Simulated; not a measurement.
# Electron bands of TiTe₂, by element

A single layer of TiTe₂ with a hexagonal cell, 3.4 Å from its lowest to its highest nuclei, with a = 3.777 Å in the plane. An LDA calculation by the program (a plane-wave cutoff of 420 eV and 18 × 18 × 1 k-points). The size of the dots shows how much of each state lies on each element, as shares of the weight projected on atoms.

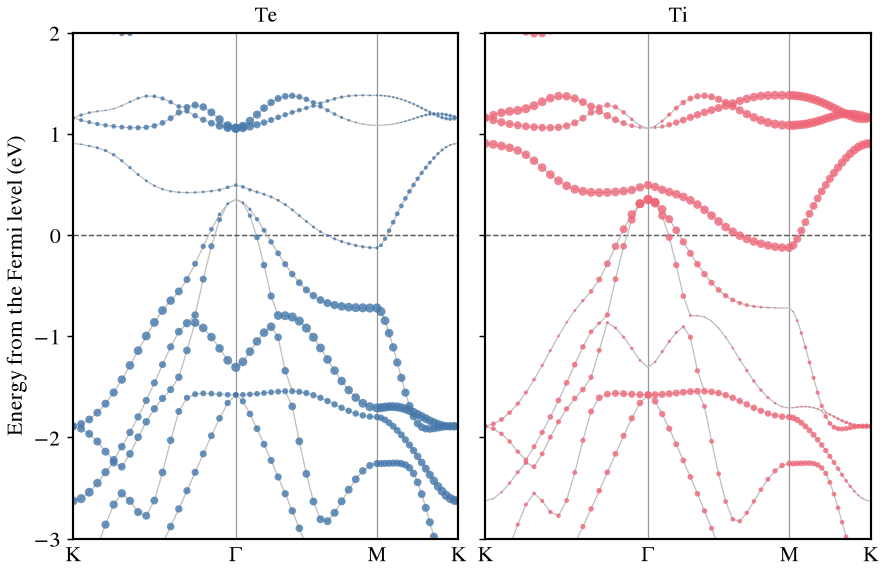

Within 0.3 eV of the Fermi level the states on these lines have 77 % of their weight on Ti and 23 % on Te. Spin–orbit coupling is left out.

Cost of the run (SCF, bands and DOS, LDA, TiTe2, 3 atoms, k-mesh 18×18×1, cutoff 420 eV): 4.1 s of wall time on 8 threads of Arm Neoverse V2, shared host.
